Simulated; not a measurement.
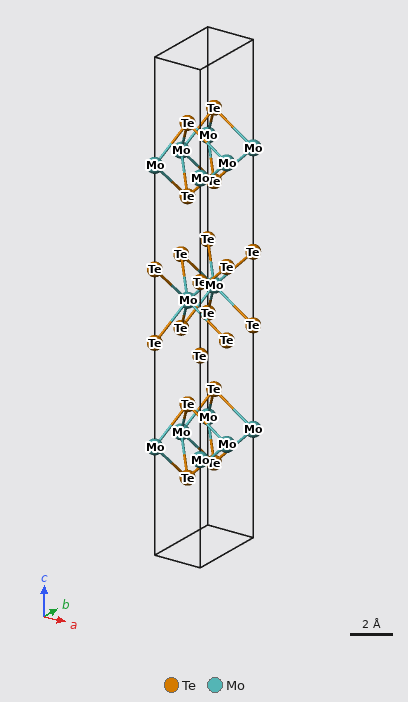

The structure as given in the input (ball-and-stick view of the 1 × 2 repeat of the cell, with the vacuum cut short, seen slightly off an axis). An atom can appear more than once, as a periodic image. Near neighbours in the periodic cell (some may lie outside the picture): Te has 3 Mo at 2.69 Å; Mo has 6 Te at 2.69 Å.

# MoTe₂: single-point calculation

The run: single-point calculation of MoTe₂ (9 atoms in the cell). Method and program: DFT, LDA, plane waves, PAW, no spin polarisation.

The structure derives from a Materials Project entry.

Output:
```
Engine: dft, aarch64-unknown-linux-gnu
Pseudopotentials: kind: paw
Pseudopotential: Te, paw, valence charge 16, recommended cutoff 420 eV (normal), Te.paw
Pseudopotential: Mo, paw, valence charge 14, recommended cutoff 420 eV (normal), Mo.paw
Functional definition: SPW92
  exchange = slater_x
  correlation = pw_c
Crystal: 9 atoms, lattice volume = 315.166 Å³
Basis set: ecut = 420 eV, 6143 PW (Γ)
Bands: 83, of which v1, the nominal top of the filled ones, is band 69 counted from 1 (68 counted from 0)
Symmetry: 12 space group operations
Space group: P-6m2 (ITA 187), of the structure as read, at distance tolerance 6.8e-5 Å
k-points: 19 of 144 (time reversal used)
Non-local potential: Te, projectors of the file, l = 0: 2, l = 1: 2, l = 2: 2, l = 3: 2
Non-local potential: Mo, projectors of the file, l = 0: 3, l = 1: 2, l = 2: 2, l = 3: 1
PAW form: soft (Blöchl's): semilocal exchange-correlation on the pseudo side does not see the compensation charge
PAW frozen core: Te, regenerated for the run's functional, and the local potential with it (the file was generated under x = pbe(κ = 0.804, μ = 0.2195149727645171), c = pbe(β = 0.06672455060314922))
PAW frozen core: Mo, regenerated for the run's functional, and the local potential with it (the file was generated under x = pbe(κ = 0.804, μ = 0.2195149727645171), c = pbe(β = 0.06672455060314922))
PAW one-centre angular grid: Te, 590 points (default); XC on 64 Gauss nodes
PAW one-centre angular grid: Mo, 590 points (default); XC on 64 Gauss nodes
Initial density: superposition of atomic densities (neutral atoms: chi_scale 0, normalization atom), corrected by the library's trained network
Initial wavefunctions: pseudopotential atomic-orbital guess
Functional: x = slater, c = lda
SCF iter   1: F=—  HF=-55494.241569 eV  |F-HF|=—  |Δ(HF+E_count)|=         —  Δρ=6.36e-3  dr2=1.61e-1  ethr=1.77e-3  ⟨swp⟩=12.0  Hψ=6863  notcnv=0
SCF iter   2: F=—  HF=-55494.487284 eV  |F-HF|=—  |Δ(HF+E_count)|=   2.46e-1  Δρ=8.54e-3  dr2=3.64e0  ethr=1.17e-4  ⟨swp⟩=6.1  Hψ=4320  notcnv=0  defer=27
SCF iter   3: F=—  HF=-55494.253905 eV  |F-HF|=—  |Δ(HF+E_count)|=   2.33e-1  Δρ=3.34e-3  dr2=3.82e-1  ethr=1.17e-4  ⟨swp⟩=7.0  Hψ=4432  notcnv=0  defer=13
SCF iter   4: F=—  HF=-55494.245336 eV  |F-HF|=—  |Δ(HF+E_count)|=   8.57e-3  Δρ=3.90e-3  dr2=1.65e-1  ethr=1.17e-4  ⟨swp⟩=5.7  Hψ=3795  notcnv=0  defer=11
iter 5 solved again at ethr=4.18e-6 eV; its pass at ethr=1.17e-4 eV (dr2=5.76e-3 eV) is discarded
SCF iter   5: F=—  HF=-55494.228209 eV  |F-HF|=—  |Δ(HF+E_count)|=   1.71e-2  Δρ=9.83e-4  dr2=5.22e-3  ethr=4.18e-6  ⟨swp⟩=3.1  Hψ=6269  notcnv=0
automatic band count: iteration 5 solves 81 bands in place of 83: the levels show a gap, and the empty bands left out lie too high to hold charge; the band table lists the bands solved (type scf.n_extra_bands for more)
eigensolver tolerance schedule: the retry pair's looser diagonalisation over-reported the residual by 0.10 of it (diagonalisation noise at 0.11 of the residual, at the tolerance the schedule requests for it); recorded, not acted on — ethr = c·dr2/N_el stays at c = 1.0e-1
SCF iter   6: F=—  HF=-55494.228383 eV  |F-HF|=—  |Δ(HF+E_count)|=   1.74e-4  Δρ=5.33e-4  dr2=3.78e-3  ethr=3.78e-6  ⟨swp⟩=4.0  Hψ=3172  notcnv=0
automatic band count: iteration 6 solves 77 bands in place of 81: the levels show a gap, and the empty bands left out lie too high to hold charge; the band table lists the bands solved (type scf.n_extra_bands for more)
SCF iter   7: F=—  HF=-55494.228060 eV  |F-HF|=—  |Δ(HF+E_count)|=   3.22e-4  Δρ=2.05e-4  dr2=9.09e-5  ethr=2.74e-6  ⟨swp⟩=3.3  Hψ=2981  notcnv=0
SCF iter   8: F=—  HF=-55494.228090 eV  |F-HF|=—  |Δ(HF+E_count)|=   3.00e-5  Δρ=9.06e-5  dr2=6.33e-5  ethr=6.59e-8  ⟨swp⟩=4.9  Hψ=3458  notcnv=0
SCF iter   9: F=—  HF=-55494.228086 eV  |F-HF|=—  |Δ(HF+E_count)|=   4.21e-6  Δρ=3.03e-5  dr2=7.78e-6  ethr=4.59e-8  ⟨swp⟩=3.1  Hψ=2857  notcnv=0
SCF iter  10: F=—  HF=-55494.228086 eV  |F-HF|=—  |Δ(HF+E_count)|=   1.29e-7  Δρ=8.12e-6  dr2=2.27e-7  ethr=5.64e-9  ⟨swp⟩=4.1  Hψ=3222  notcnv=0
SCF iter  11: F=-55494.228086 eV  HF=-55494.228086 eV  |F-HF|=2.88e-8  |Δ(HF+E_count)|=   2.22e-8  Δρ=3.14e-6  dr2=4.57e-8  ethr=1.65e-10  ⟨swp⟩=4.3  Hψ=3807  notcnv=0
SCF 1 converged in 11 iterations: F = -55494.228086 eV  dr2 = 4.57e-8
  Residual-converged pass: ⟨swp⟩=3.7  Hψ=3430  notcnv=0  max |occ|·‖R‖ = 6.6e-6 eV (tolerance 6.7e-6 eV)  dr2=4.77e-8  dr2_onsite=2.06e-9  max |Δocc| = 3.2e-36
  greatest PAW one-centre occupation: 0.999 electrons in one spin orbital (limit 2), on the Te atom at site 4 (counted from 0), in its partial waves of l = 2
```

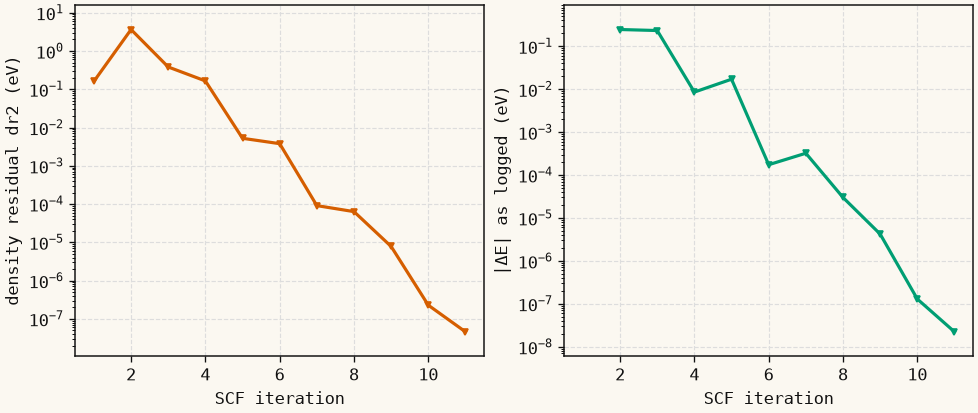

Convergence of the self-consistent field: density residual dr2 and size of the energy change against the SCF iteration. The residual comes down, with one marked jump up, by a factor of about 25, at step 2.

```
SCF converged after 11 iterations
Free energy (F): -55494.228086 eV
Harris-Foulkes:  -55494.228086 eV  (|F-HF|=2.88e-8)
Internal energy: -55494.228086 eV  (E = F + TS)
E sigma→0 (E₀):  -55494.228086 eV
Fermi energy:    7.654780 eV
--- Per-component energies (eV) ---
  E_band       = -2430.661421
  E_kinetic    = 2428.534707
  E_local      = -101985.850701  (includes V_loc(G=0)·N_el)
  E_nonlocal   = -1380.247699
  E_hartree    = 51285.945755
  E_xc         = -1295.933323
  E_vxc        = -1322.495213  (∫ρ·V_xc dr)
  E_paw        = -36332.142308  (= ΣΔE_a)
  E_vpaw       = -2742.520474  (= ΣTr[D̂ρ^β])
  E_aug_tail   = -0.001016  (compensation charges beyond the density's cutoff)
  E_ewald      = 31779.976083
  E_core_change = 5.490416  (= ΣΔE_core)
  E_smearing   = -0.000000  (= −TS)
  E_closure    = -0.000000  (closes the sum)
  Σ components = -55494.228086   (vs F -55494.228086, Δ=0.00e0)
--- Forces (eV/Å), atoms counted from 1 ---
  atom   1  Te     0.00000000     0.00000000     0.00037027
  atom   2  Te    -0.00000000    -0.00000000     0.00064295
  atom   3  Te     0.00000000    -0.00000000     0.00134334
  atom   4  Te     0.00000000    -0.00000000    -0.00134334
  atom   5  Te     0.00000000    -0.00000000    -0.00064295
  atom   6  Te     0.00000000     0.00000000    -0.00037027
  atom   7  Mo     0.00000000     0.00000000     0.00018597
  atom   8  Mo     0.00000000     0.00000000    -0.00018597
  atom   9  Mo     0.00000000    -0.00000000     0.00000000
  max |Σ_I F_I| component: 5.55e-17 eV/Å
--- Stress (GPa, compression-positive) ---
       -0.002609       0.000000       0.000000
        0.000000      -0.002609       0.000000
        0.000000       0.000000      -0.003984
  P = ⅓ Tr σ = -0.0031 GPa (-0.031 kbar)
--- Band table (eV; the first three rows and the last of 19) ---
  k-point 0: bands = ["-53.3827", "-53.3783", "-53.3783", "-29.3498", "-29.3498", "-29.3376", "-29.3376", "-29.3375", "-29.3375", "-29.3356", "-29.3356", "-29.3190", "-29.3190", "-29.3190", "-29.3190", "-29.2835", "-29.2835", "-29.2726", "-29.2726", "-29.2710", "-29.2710", "-29.2704", "-29.2704", "-29.2648", "-29.2553", "-29.2528", "-29.2525", "-29.2488", "-29.2488", "-29.2488", "-29.2488", "-29.2282", "-29.2282", "-27.6344", "-27.6322", "-27.6322", "-27.4404", "-27.4404", "-27.4347", "-27.4347", "-27.4347", "-27.4347", "-6.0171", "-5.8825", "-5.7372", "-5.0850", "-4.8533", "-4.6750", "1.3154", "1.7924", "2.3458", "4.3180", "5.1468", "5.4071", "5.4071", "5.4157", "5.4157", "5.4202", "5.4202", "6.0276", "6.2230", "6.2230", "6.2400", "6.2400", "6.2521", "6.2521", "6.2908", "7.1404", "7.2427", "10.2951", "10.2951", "10.3522", "10.3522", "10.4239", "10.4239", "10.5917", "10.5917"]
  k-point 1: bands = ["-53.3819", "-53.3775", "-53.3775", "-29.3490", "-29.3480", "-29.3373", "-29.3370", "-29.3368", "-29.3358", "-29.3357", "-29.3339", "-29.3201", "-29.3201", "-29.3173", "-29.3173", "-29.2841", "-29.2840", "-29.2746", "-29.2729", "-29.2720", "-29.2717", "-29.2715", "-29.2707", "-29.2639", "-29.2544", "-29.2523", "-29.2521", "-29.2503", "-29.2503", "-29.2491", "-29.2491", "-29.2273", "-29.2273", "-27.6286", "-27.6264", "-27.6264", "-27.4516", "-27.4459", "-27.4459", "-27.4424", "-27.4367", "-27.4367", "-5.9141", "-5.7804", "-5.6352", "-5.0094", "-4.7818", "-4.6075", "1.4277", "1.8998", "2.4537", "4.2555", "5.0103", "5.1846", "5.1937", "5.2057", "5.4906", "5.5019", "5.5090", "5.6541", "6.0847", "6.1052", "6.1201", "6.1674", "6.2133", "6.3838", "6.3967", "7.1730", "7.1935", "9.9006", "9.9402", "10.0059", "10.0798", "10.1441", "10.1843", "10.2698", "10.3011"]
  k-point 2: bands = ["-53.3798", "-53.3754", "-53.3754", "-29.3468", "-29.3432", "-29.3415", "-29.3362", "-29.3362", "-29.3309", "-29.3308", "-29.3294", "-29.3230", "-29.3230", "-29.3127", "-29.3127", "-29.2857", "-29.2854", "-29.2802", "-29.2748", "-29.2747", "-29.2739", "-29.2728", "-29.2716", "-29.2618", "-29.2556", "-29.2556", "-29.2517", "-29.2498", "-29.2498", "-29.2494", "-29.2492", "-29.2249", "-29.2249", "-27.6129", "-27.6105", "-27.6105", "-27.4822", "-27.4765", "-27.4765", "-27.4480", "-27.4423", "-27.4423", "-5.6136", "-5.4830", "-5.3389", "-4.7890", "-4.5738", "-4.4120", "1.7411", "2.1934", "2.7437", "4.0673", "4.5389", "4.6032", "4.6123", "4.7153", "5.0387", "5.7222", "5.7299", "5.7541", "5.7585", "5.7850", "5.7990", "6.0334", "6.0863", "6.3698", "6.3779", "6.8315", "6.9438", "9.1347", "9.2170", "9.3293", "9.4147", "9.4958", "9.6202", "9.7725", "9.9138"]
  k-point 18: bands = ["-53.3698", "-53.3654", "-53.3654", "-29.3595", "-29.3456", "-29.3456", "-29.3319", "-29.3215", "-29.3210", "-29.3193", "-29.3192", "-29.3064", "-29.3063", "-29.3047", "-29.3043", "-29.3040", "-29.2906", "-29.2899", "-29.2897", "-29.2788", "-29.2784", "-29.2778", "-29.2778", "-29.2584", "-29.2584", "-29.2569", "-29.2561", "-29.2556", "-29.2430", "-29.2429", "-29.2397", "-29.2147", "-29.2147", "-27.5760", "-27.5707", "-27.5707", "-27.5395", "-27.5364", "-27.5364", "-27.5254", "-27.5195", "-27.5195", "-3.3661", "-3.3453", "-3.3452", "-3.1996", "-3.1720", "-3.1719", "2.2213", "2.3229", "2.4284", "2.4408", "2.4812", "2.5003", "2.9615", "3.1147", "3.2296", "3.5943", "3.6820", "3.8795", "4.1295", "4.3553", "4.3932", "5.2549", "5.3080", "5.3609", "6.9307", "7.0351", "7.1439", "8.2948", "8.2955", "8.3000", "8.4935", "8.9016", "9.3027", "9.6838", "9.7197"]
```

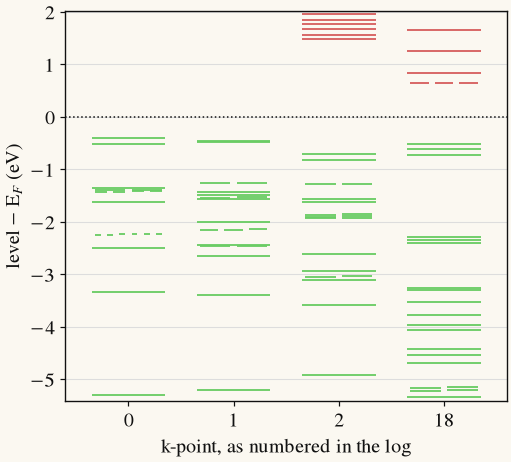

Kohn–Sham levels near the Fermi level (dotted) at the few k-points that the log prints; levels within 0.02 eV of each other stand side by side. Among these points the highest filled and lowest empty levels are 1.05 eV apart; the gap on the full mesh, 0.83 eV, has an edge at a point that isn't printed.

The run was set up as follows.

Input file:
```yaml
crystal:
  lattice:
    - [3.4709964879, 0.0, 0.0]
    - [-1.735498244, 3.0059711349, 0.0]
    - [0.0, 0.0, 30.2065329684]
  atoms:
    - { symbol: Te, position: [0.0, 0.0, 0.9405159592] }
    - { symbol: Te, position: [0.3333333333, 0.6666666667, 0.712892965] }
    - { symbol: Te, position: [0.3333333333, 0.6666666667, 0.1682534537] }
    - { symbol: Te, position: [0.3333333333, 0.6666666667, 0.8317465463] }
    - { symbol: Te, position: [0.3333333333, 0.6666666667, 0.287107035] }
    - { symbol: Te, position: [0.0, 0.0, 0.0594840408] }
    - { symbol: Mo, position: [0.0, 0.0, 0.7722229411] }
    - { symbol: Mo, position: [0.0, 0.0, 0.2277770589] }
    - { symbol: Mo, position: [0.3333333333, 0.6666666667, 0.0] }
basis:
  ecutwfc: 420
  precision: f64
kpoints:
  mp_grid: { grid: [12, 12, 1] }
hamiltonian:
  xc: lda
scf:
  occupations: { method: gaussian, width: 0.05 }
  mixing: { preconditioner: kerker_dos }
  eigensolver: { kind: davidson }
output:
  forces: true
  eigenvalues: true
  stress: true
```

Command:
```bash
dft run input.yaml --threads 2 --pin off --max-ram 5120MiB --backend cpu --events-out ev --progress --plain --runs-dir out
```

Results in brief:

```tsv
quantity	value
outcome	converged
space group (tolerance 0.01 Å)	P-6m2 (187)
electrons treated	138
free energy	−55494.2281 eV
Fermi energy	7.655 eV
gap on the k-point mesh	0.83 eV
pressure	0.00 GPa
largest force (length of the vector)	0.001 eV/Å
hardware	2 threads of Arm Neoverse V1, 24 GiB of memory available, shared host
wall time	86 s (CPU time 2.9 min)
peak memory	0.7 GiB
```

Notes:

Settings chosen away from the usual ones: scf.mixing.preconditioner set to kerker_dos; scf.eigensolver.kind set to davidson; basis.precision set to f64.
